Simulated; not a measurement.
# C19H16F2O3S2: removing and adding an electron, part 2 of 3

What does removing or adding an electron cost or gain for C19H16F2O3S2? Each charged state is run at several levels.

Gaussian basis; as each input shows.

**10. Relaxing the charge -1 doublet**

Changes to in.yaml since step 8:

```diff
@@ -46,7 +46,8 @@
 basis:
-  gaussian: {orbitals: def2-SVP, fitting: {mean_field: def2-universal-jkfit}, initial_orbitals: start.molden}
+  gaussian: {orbitals: def2-SVP, fitting: {mean_field: def2-universal-jkfit}}
 total_charge: -1
 magnetization: {spin_polarized: true, initial_magnetization: 1}
-hamiltonian: {xc: {name: LC-wPBE, parameters: {omega: 0.3/bohr}}}
-scf: {omitted_lower_state_checks: [starts]}
+hamiltonian: {xc: pbe, dispersion: d4}
+scf: {lower_state_search: "off"}
 output: {orbitals: {seedname: orbitals}}
+relax: {f_tol: 0.03, max_steps: 70}
```

Same command.

What it wrote:

```text
Functional definition: PBE
  name "PBE"
  cite "Perdew, Burke & Ernzerhof, Phys. Rev. Lett. 77, 3865 (1996) doi:10.1103/PhysRevLett.77.3865"
  parent pbe
  parameter kappa = 0.804
  parameter beta = 0.06672455060314922
  exchange = pbe_x(kappa = kappa, mu = beta*pi^2/3)
  correlation = pbe_c(beta = beta)
these checks for a lower state are left out or cut short: stability, starts, cluster_reference, orbital_swaps, neighbouring_geometries, increment
2354 factors; integrals over basis functions are off by at most 2.2e-1 eV
mean field evaluation 1: about -53082.4821 eV, gradient 1.0e2 eV
mean field evaluation 2: about -52810.0329 eV, gradient 2.5e2 eV
mean field evaluation 4: about -53119.6162 eV, gradient 4.3e1 eV
mean field evaluation 8: about -53127.0133 eV, gradient 1.7e1 eV
mean field evaluation 16: about -53130.7628 eV, gradient 2.6e0 eV
mean field evaluation 32: about -53130.8292 eV, gradient 5.5e-4 eV
mean field -53130.82917446 eV, -1952.5219587919 hartree, gradient 9.1e-6 eV, S^2 0.752590; 0 other end points of the search recorded, 0 dependent functions left out
the calculation of the forces begins
reference -53130.82923868 eV, -1952.5219611518 hartree; 103, 102 occupied and 349, 350 virtual orbitals, 2354 factors
relax step   1: F+E_penalty+E_count = -53132.68370306 eV  Δ(F+E_penalty+E_count) = +0.000e0 eV  max|allowed force component| = 1.478e0 eV/Å  Δτ_max = 0.0000 Å  (37 SCF iters, accepted)
these checks for a lower state are left out or cut short: stability, starts, cluster_reference, orbital_swaps, neighbouring_geometries, increment
2354 factors; integrals over basis functions are off by at most 2.2e-1 eV
mean field -53131.09312905 eV, -1952.5316589443 hartree, gradient 2.5e-6 eV, S^2 0.753279; 0 other end points of the search recorded, 0 dependent functions left out
the calculation of the forces begins
reference -53131.09319315 eV, -1952.5316612999 hartree; 103, 102 occupied and 349, 350 virtual orbitals, 2354 factors
relax step   2: F+E_penalty+E_count = -53132.91625982 eV  Δ(F+E_penalty+E_count) = -2.326e-1 eV  max|allowed force component| = 1.051e0 eV/Å  Δτ_max = 0.1270 Å  (42 SCF iters, accepted)
these checks for a lower state are left out or cut short: stability, starts, cluster_reference, orbital_swaps, neighbouring_geometries, increment
2354 factors; integrals over basis functions are off by at most 2.2e-1 eV
mean field -53131.21965974 eV, -1952.5363088611 hartree, gradient 1.5e-6 eV, S^2 0.754238; 0 other end points of the search recorded, 0 dependent functions left out
the calculation of the forces begins
reference -53131.21972391 eV, -1952.5363112195 hartree; 103, 102 occupied and 349, 350 virtual orbitals, 2354 factors
relax step   3: F+E_penalty+E_count = -53133.01414543 eV  Δ(F+E_penalty+E_count) = -9.789e-2 eV  max|allowed force component| = 3.923e-1 eV/Å  Δτ_max = 0.1752 Å  (33 SCF iters, accepted)
these checks for a lower state are left out or cut short: stability, starts, cluster_reference, orbital_swaps, neighbouring_geometries, increment
2354 factors; integrals over basis functions are off by at most 2.2e-1 eV
mean field evaluation 64: about -53131.2445 eV, gradient 3.3e-3 eV
mean field -53131.24446686 eV, -1952.5372205061 hartree, gradient 6.9e-6 eV, S^2 0.754356; 0 other end points of the search recorded, 0 dependent functions left out
the calculation of the forces begins
reference -53131.24453087 eV, -1952.5372228584 hartree; 103, 102 occupied and 349, 350 virtual orbitals, 2354 factors
relax step   4: F+E_penalty+E_count = -53133.03944457 eV  Δ(F+E_penalty+E_count) = -2.530e-2 eV  max|allowed force component| = 2.428e-1 eV/Å  Δτ_max = 0.0696 Å  (24 SCF iters, accepted)
these checks for a lower state are left out or cut short: stability, starts, cluster_reference, orbital_swaps, neighbouring_geometries, increment
2354 factors; integrals over basis functions are off by at most 2.2e-1 eV
mean field -53131.26003444 eV, -1952.5377926040 hartree, gradient 2.2e-6 eV, S^2 0.754563; 0 other end points of the search recorded, 0 dependent functions left out
the calculation of the forces begins
reference -53131.26009837 eV, -1952.5377949534 hartree; 103, 102 occupied and 349, 350 virtual orbitals, 2354 factors
relax step   5: F+E_penalty+E_count = -53133.05781165 eV  Δ(F+E_penalty+E_count) = -1.837e-2 eV  max|allowed force component| = 2.011e-1 eV/Å  Δτ_max = 0.1187 Å  (29 SCF iters, accepted)
these checks for a lower state are left out or cut short: stability, starts, cluster_reference, orbital_swaps, neighbouring_geometries, increment
2354 factors; integrals over basis functions are off by at most 2.2e-1 eV
mean field -53131.27277719 eV, -1952.5382608915 hartree, gradient 2.9e-6 eV, S^2 0.754817; 0 other end points of the search recorded, 0 dependent functions left out
the calculation of the forces begins
reference -53131.27284116 eV, -1952.5382632424 hartree; 103, 102 occupied and 349, 350 virtual orbitals, 2354 factors
relax step   6: F+E_penalty+E_count = -53133.07003312 eV  Δ(F+E_penalty+E_count) = -1.222e-2 eV  max|allowed force component| = 1.643e-1 eV/Å  Δτ_max = 0.1428 Å  (30 SCF iters, accepted)
these checks for a lower state are left out or cut short: stability, starts, cluster_reference, orbital_swaps, neighbouring_geometries, increment
2354 factors; integrals over basis functions are off by at most 2.2e-1 eV
mean field -53131.28324868 eV, -1952.5386457119 hartree, gradient 2.9e-6 eV, S^2 0.754821; 0 other end points of the search recorded, 0 dependent functions left out
the calculation of the forces begins
reference -53131.28331254 eV, -1952.5386480585 hartree; 103, 102 occupied and 349, 350 virtual orbitals, 2354 factors
relax step   7: F+E_penalty+E_count = -53133.07953247 eV  Δ(F+E_penalty+E_count) = -9.499e-3 eV  max|allowed force component| = 2.624e-1 eV/Å  Δτ_max = 0.1451 Å  (27 SCF iters, accepted)
these checks for a lower state are left out or cut short: stability, starts, cluster_reference, orbital_swaps, neighbouring_geometries, increment
2354 factors; integrals over basis functions are off by at most 2.2e-1 eV
mean field evaluation 96: about -53131.2987 eV, gradient 1.3e-5 eV
mean field -53131.29874789 eV, -1952.5392152971 hartree, gradient 2.1e-6 eV, S^2 0.754598; 0 other end points of the search recorded, 0 dependent functions left out
the calculation of the forces begins
reference -53131.29881178 eV, -1952.5392176451 hartree; 103, 102 occupied and 349, 350 virtual orbitals, 2354 factors
relax step   8: F+E_penalty+E_count = -53133.09133502 eV  Δ(F+E_penalty+E_count) = -1.180e-2 eV  max|allowed force component| = 1.875e-1 eV/Å  Δτ_max = 0.1184 Å  (30 SCF iters, accepted)
these checks for a lower state are left out or cut short: stability, starts, cluster_reference, orbital_swaps, neighbouring_geometries, increment
2354 factors; integrals over basis functions are off by at most 2.2e-1 eV
mean field -53131.31099422 eV, -1952.5396653417 hartree, gradient 2.9e-6 eV, S^2 0.754279; 0 other end points of the search recorded, 0 dependent functions left out
the calculation of the forces begins
reference -53131.31105822 eV, -1952.5396676933 hartree; 103, 102 occupied and 349, 350 virtual orbitals, 2354 factors
relax step   9: F+E_penalty+E_count = -53133.10267126 eV  Δ(F+E_penalty+E_count) = -1.134e-2 eV  max|allowed force component| = 2.466e-1 eV/Å  Δτ_max = 0.1993 Å  (28 SCF iters, accepted)
these checks for a lower state are left out or cut short: stability, starts, cluster_reference, orbital_swaps, neighbouring_geometries, increment
2354 factors; integrals over basis functions are off by at most 2.2e-1 eV
mean field -53131.32699529 eV, -1952.5402533698 hartree, gradient 2.5e-6 eV, S^2 0.754194; 0 other end points of the search recorded, 0 dependent functions left out
the calculation of the forces begins
reference -53131.32705940 eV, -1952.5402557261 hartree; 103, 102 occupied and 349, 350 virtual orbitals, 2354 factors
relax step  10: F+E_penalty+E_count = -53133.11521477 eV  Δ(F+E_penalty+E_count) = -1.254e-2 eV  max|allowed force component| = 1.875e-1 eV/Å  Δτ_max = 0.0759 Å  (24 SCF iters, accepted)
these checks for a lower state are left out or cut short: stability, starts, cluster_reference, orbital_swaps, neighbouring_geometries, increment
2354 factors; integrals over basis functions are off by at most 2.2e-1 eV
mean field -53131.33800356 eV, -1952.5406579164 hartree, gradient 1.7e-6 eV, S^2 0.754122; 0 other end points of the search recorded, 0 dependent functions left out
the calculation of the forces begins
reference -53131.33806781 eV, -1952.5406602775 hartree; 103, 102 occupied and 349, 350 virtual orbitals, 2354 factors
relax step  11: F+E_penalty+E_count = -53133.12473539 eV  Δ(F+E_penalty+E_count) = -9.521e-3 eV  max|allowed force component| = 9.315e-2 eV/Å  Δτ_max = 0.0982 Å  (24 SCF iters, accepted)
these checks for a lower state are left out or cut short: stability, starts, cluster_reference, orbital_swaps, neighbouring_geometries, increment
2354 factors; integrals over basis functions are off by at most 2.2e-1 eV
mean field evaluation 128: about -53131.3450 eV, gradient 2.5e-6 eV
mean field -53131.34501812 eV, -1952.5409156969 hartree, gradient 2.5e-6 eV, S^2 0.754074; 0 other end points of the search recorded, 0 dependent functions left out
the calculation of the forces begins
reference -53131.34508254 eV, -1952.5409180643 hartree; 103, 102 occupied and 349, 350 virtual orbitals, 2354 factors
relax step  12: F+E_penalty+E_count = -53133.12925232 eV  Δ(F+E_penalty+E_count) = -4.517e-3 eV  max|allowed force component| = 8.216e-2 eV/Å  Δτ_max = 0.1112 Å  (24 SCF iters, accepted)
these checks for a lower state are left out or cut short: stability, starts, cluster_reference, orbital_swaps, neighbouring_geometries, increment
2354 factors; integrals over basis functions are off by at most 2.2e-1 eV
mean field -53131.34971926 eV, -1952.5410884603 hartree, gradient 2.0e-6 eV, S^2 0.754046; 0 other end points of the search recorded, 0 dependent functions left out
the calculation of the forces begins
reference -53131.34978376 eV, -1952.5410908309 hartree; 103, 102 occupied and 349, 350 virtual orbitals, 2354 factors
relax step  13: F+E_penalty+E_count = -53133.13146060 eV  Δ(F+E_penalty+E_count) = -2.208e-3 eV  max|allowed force component| = 6.916e-2 eV/Å  Δτ_max = 0.0855 Å  (24 SCF iters, accepted)
these checks for a lower state are left out or cut short: stability, starts, cluster_reference, orbital_swaps, neighbouring_geometries, increment
2354 factors; integrals over basis functions are off by at most 2.2e-1 eV
mean field -53131.35177917 eV, -1952.5411641609 hartree, gradient 2.7e-6 eV, S^2 0.754027; 0 other end points of the search recorded, 0 dependent functions left out
the calculation of the forces begins
reference -53131.35184370 eV, -1952.5411665321 hartree; 103, 102 occupied and 349, 350 virtual orbitals, 2354 factors
relax step  14: F+E_penalty+E_count = -53133.13328480 eV  Δ(F+E_penalty+E_count) = -1.824e-3 eV  max|allowed force component| = 4.029e-2 eV/Å  Δτ_max = 0.0693 Å  (22 SCF iters, accepted)
these checks for a lower state are left out or cut short: stability, starts, cluster_reference, orbital_swaps, neighbouring_geometries, increment
2354 factors; integrals over basis functions are off by at most 2.2e-1 eV
mean field -53131.35510088 eV, -1952.5412862316 hartree, gradient 2.8e-6 eV, S^2 0.754018; 0 other end points of the search recorded, 0 dependent functions left out
the calculation of the forces begins
reference -53131.35516553 eV, -1952.5412886073 hartree; 103, 102 occupied and 349, 350 virtual orbitals, 2354 factors
relax step  15: F+E_penalty+E_count = -53133.13523690 eV  Δ(F+E_penalty+E_count) = -1.952e-3 eV  max|allowed force component| = 5.443e-2 eV/Å  Δτ_max = 0.0936 Å  (22 SCF iters, accepted)
these checks for a lower state are left out or cut short: stability, starts, cluster_reference, orbital_swaps, neighbouring_geometries, increment
2354 factors; integrals over basis functions are off by at most 2.2e-1 eV
mean field -53131.35523522 eV, -1952.5412911683 hartree, gradient 2.3e-6 eV, S^2 0.754035; 0 other end points of the search recorded, 0 dependent functions left out
the calculation of the forces begins
reference -53131.35529988 eV, -1952.5412935445 hartree; 103, 102 occupied and 349, 350 virtual orbitals, 2354 factors
relax step  16: F+E_penalty+E_count = -53133.13605194 eV  Δ(F+E_penalty+E_count) = -8.150e-4 eV  max|allowed force component| = 6.565e-2 eV/Å  Δτ_max = 0.0550 Å  (24 SCF iters, accepted)
these checks for a lower state are left out or cut short: stability, starts, cluster_reference, orbital_swaps, neighbouring_geometries, increment
2354 factors; integrals over basis functions are off by at most 2.2e-1 eV
mean field evaluation 160: about -53131.3568 eV, gradient 5.5e-5 eV
mean field -53131.35676029 eV, -1952.5413472135 hartree, gradient 2.5e-6 eV, S^2 0.754050; 0 other end points of the search recorded, 0 dependent functions left out
the calculation of the forces begins
reference -53131.35682497 eV, -1952.5413495907 hartree; 103, 102 occupied and 349, 350 virtual orbitals, 2354 factors
relax step  17: F+E_penalty+E_count = -53133.13651071 eV  Δ(F+E_penalty+E_count) = -4.588e-4 eV  max|allowed force component| = 5.510e-2 eV/Å  Δτ_max = 0.0323 Å  (24 SCF iters, accepted)
these checks for a lower state are left out or cut short: stability, starts, cluster_reference, orbital_swaps, neighbouring_geometries, increment
2354 factors; integrals over basis functions are off by at most 2.2e-1 eV
mean field -53131.35656731 eV, -1952.5413401215 hartree, gradient 3.3e-6 eV, S^2 0.754055; 0 other end points of the search recorded, 0 dependent functions left out
the calculation of the forces begins
reference -53131.35663198 eV, -1952.5413424982 hartree; 103, 102 occupied and 349, 350 virtual orbitals, 2354 factors
relax step  18: F+E_penalty+E_count = -53133.13672521 eV  Δ(F+E_penalty+E_count) = -2.145e-4 eV  max|allowed force component| = 3.410e-2 eV/Å  Δτ_max = 0.0149 Å  (19 SCF iters, accepted)
these checks for a lower state are left out or cut short: stability, starts, cluster_reference, orbital_swaps, neighbouring_geometries, increment
2354 factors; integrals over basis functions are off by at most 2.2e-1 eV
mean field -53131.35639993 eV, -1952.5413339705 hartree, gradient 3.3e-6 eV, S^2 0.754055; 0 other end points of the search recorded, 0 dependent functions left out
the calculation of the forces begins
reference -53131.35646460 eV, -1952.5413363472 hartree; 103, 102 occupied and 349, 350 virtual orbitals, 2354 factors
relax step  19: F+E_penalty+E_count = -53133.13684517 eV  Δ(F+E_penalty+E_count) = -1.200e-4 eV  max|allowed force component| = 1.223e-2 eV/Å  Δτ_max = 0.0152 Å  (18 SCF iters, accepted)
Total energy: -53133.13690984 eV, -1952.6067665030 hartree
Atom 0 at    -1.045942    -0.801668     0.623390 Å, force    -0.005211     0.007523    -0.002944 eV/Å
Atom 1 at    -0.696153     0.957770     0.122923 Å, force     0.000637    -0.009355     0.002072 eV/Å
Atom 2 at    -2.186360     1.822732     0.226268 Å, force    -0.010505     0.004813    -0.004879 eV/Å
Atom 3 at    -3.097636     1.700395     1.339244 Å, force     0.004962    -0.003282    -0.001758 eV/Å
Atom 4 at    -4.302411     2.404215     1.318937 Å, force    -0.003790     0.005137    -0.002598 eV/Å
Atom 5 at    -4.663653     3.228934     0.231678 Å, force     0.001007    -0.004047     0.005382 eV/Å
Atom 6 at    -3.763439     3.339939    -0.873073 Å, force     0.002736    -0.001248     0.000105 eV/Å
Atom 7 at    -2.556748     2.655392    -0.881147 Å, force     0.002962    -0.001413     0.005077 eV/Å
Atom 8 at     0.258052     1.435291     1.656504 Å, force     0.007878     0.001448     0.001708 eV/Å
Atom 9 at    -0.002166     2.702955     2.198050 Å, force    -0.005431     0.002750    -0.003423 eV/Å
Atom 10 at     0.811764     3.192690     3.229815 Å, force     0.002953    -0.001996     0.006153 eV/Å
Atom 11 at     1.908875     2.434070     3.682868 Å, force    -0.002088     0.004990    -0.002798 eV/Å
Atom 12 at     2.171126     1.180886     3.109994 Å, force     0.001200    -0.002834     0.006837 eV/Å
Atom 13 at     1.345015     0.659906     2.098539 Å, force    -0.002422    -0.000991    -0.006235 eV/Å
Atom 14 at    -1.532645    -0.813457     1.615637 Å, force     0.000690    -0.000575    -0.000565 eV/Å
Atom 15 at    -0.083710    -1.356747     0.615777 Å, force     0.001549    -0.002564    -0.000023 eV/Å
Atom 16 at    -1.717454    -1.189400    -0.163457 Å, force    -0.000066    -0.002913     0.000007 eV/Å
Atom 17 at    -2.828955     1.076698     2.204479 Å, force    -0.000822     0.000042    -0.001085 eV/Å
Atom 18 at    -4.986782     2.308890     2.179042 Å, force    -0.003627     0.000006     0.002167 eV/Å
Atom 19 at    -5.621575     3.769695     0.230772 Å, force    -0.000418    -0.000312     0.000394 eV/Å
Atom 20 at    -4.025269     3.977079    -1.733312 Å, force     0.000192     0.001068    -0.000938 eV/Å
Atom 21 at    -1.867019     2.743497    -1.735659 Å, force     0.003039    -0.000059    -0.003687 eV/Å
Atom 22 at    -0.844536     3.294345     1.805308 Å, force    -0.000166     0.001478     0.000568 eV/Å
Atom 23 at     0.589882     4.173151     3.680711 Å, force    -0.000117     0.001945     0.001924 eV/Å
Atom 24 at     2.561763     2.826910     4.478237 Å, force     0.002295     0.003847     0.002363 eV/Å
Atom 25 at     3.033795     0.585673     3.449473 Å, force     0.003071    -0.001175    -0.001736 eV/Å
Atom 26 at     1.557037    -0.334659     1.673892 Å, force    -0.000222    -0.001103    -0.000671 eV/Å
Atom 27 at     1.816948    -2.238086     0.621249 Å, force    -0.002096    -0.000009     0.002280 eV/Å
Atom 28 at     2.458176    -1.572254    -0.576259 Å, force     0.008041    -0.012228    -0.003136 eV/Å
Atom 29 at     3.943189    -1.459202    -0.491389 Å, force    -0.000906     0.004627     0.001985 eV/Å
Atom 30 at     1.732000    -0.341282    -1.025454 Å, force    -0.002415     0.005644    -0.001983 eV/Å
Atom 31 at     2.187369    -2.775687    -1.932696 Å, force    -0.000448     0.003681     0.000934 eV/Å
Atom 32 at     3.296475    -3.369469    -2.551565 Å, force     0.005734     0.001932     0.003112 eV/Å
Atom 33 at     3.149958    -4.287927    -3.602734 Å, force     0.000996     0.000536     0.001204 eV/Å
Atom 34 at     1.857305    -4.603441    -4.033249 Å, force    -0.000131    -0.002666    -0.003193 eV/Å
Atom 35 at     1.687925    -5.485899    -5.045898 Å, force    -0.000838    -0.004035    -0.004361 eV/Å
Atom 36 at     0.723164    -4.030656    -3.445884 Å, force    -0.001364    -0.000930    -0.001678 eV/Å
Atom 37 at     0.908523    -3.117726    -2.399835 Å, force    -0.002755    -0.000353     0.000418 eV/Å
Atom 38 at    -0.189825    -2.577864    -1.844881 Å, force    -0.005517     0.004001     0.003757 eV/Å
Atom 39 at     4.285340    -3.072968    -2.169221 Å, force     0.002006    -0.000039     0.000845 eV/Å
Atom 40 at     4.015324    -4.757413    -4.092127 Å, force     0.001599    -0.000676    -0.000572 eV/Å
Atom 41 at    -0.286733    -4.285277    -3.794915 Å, force    -0.002191    -0.000667    -0.001027 eV/Å
Dipole moment:    -0.444360    -0.134051    -0.077275 e Å
Checks for a lower state left out: stability, starts, cluster_reference, orbital_swaps, neighbouring_geometries, increment
```

Run time: 77 s. Hardware: 1 × H100 (card shared with other runs) with 2 threads of AMD EPYC 7R13, shared host.

Relaxation path:

```
step  energy from step 1 (eV)  largest force component (eV/Å)
   1                   0.0000                          1.4782
   2                  -0.2326                          1.0511
   3                  -0.3304                          0.3923
   4                  -0.3557                          0.2428
   5                  -0.3741                          0.2011
   6                  -0.3863                          0.1643
   7                  -0.3958                          0.2624
   8                  -0.4076                          0.1875
   9                  -0.4190                          0.2466
  10                  -0.4315                          0.1875
  11                  -0.4410                          0.0932
  12                  -0.4455                          0.0822
  13                  -0.4478                          0.0692
  14                  -0.4496                          0.0403
  15                  -0.4515                          0.0544
  16                  -0.4523                          0.0657
  17                  -0.4528                          0.0551
  18                  -0.4530                          0.0341
  19                  -0.4531                          0.0122
```

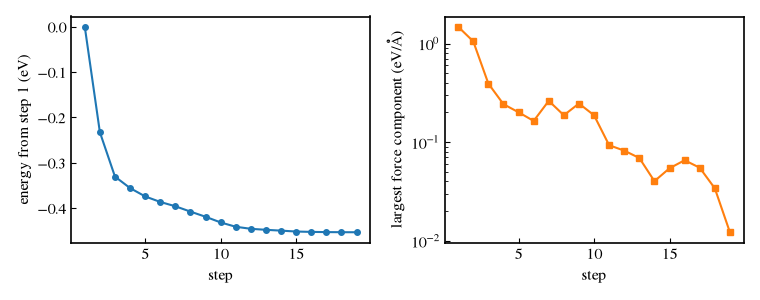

Energy and largest force along the relaxation.

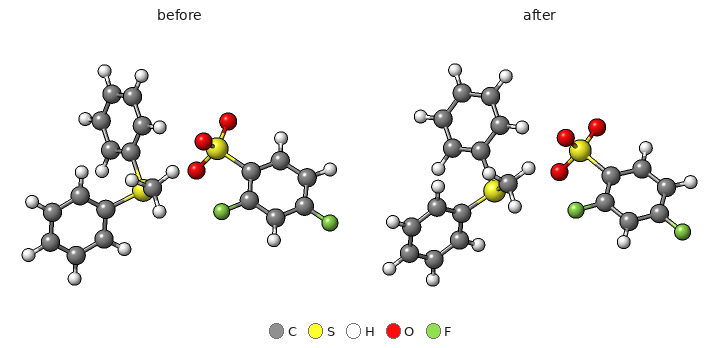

The geometry before (left) and after (right).

Distances of close pairs at the start and the end, largest changes first:

```
   bond  before (Å)  after (Å)  change (Å)
  S2–C3       1.826      1.726      -0.100
  S2–C9       1.810      1.868      +0.059
  C1–S2       1.813      1.862      +0.050
  C3–C4       1.406      1.444      +0.038
  C3–C8       1.403      1.434      +0.031
  C6–C7       1.402      1.429      +0.027
S29–O31       1.519      1.498      -0.021
S29–C32       1.812      1.833      +0.021
```

(Continued in part 3 of 3.)
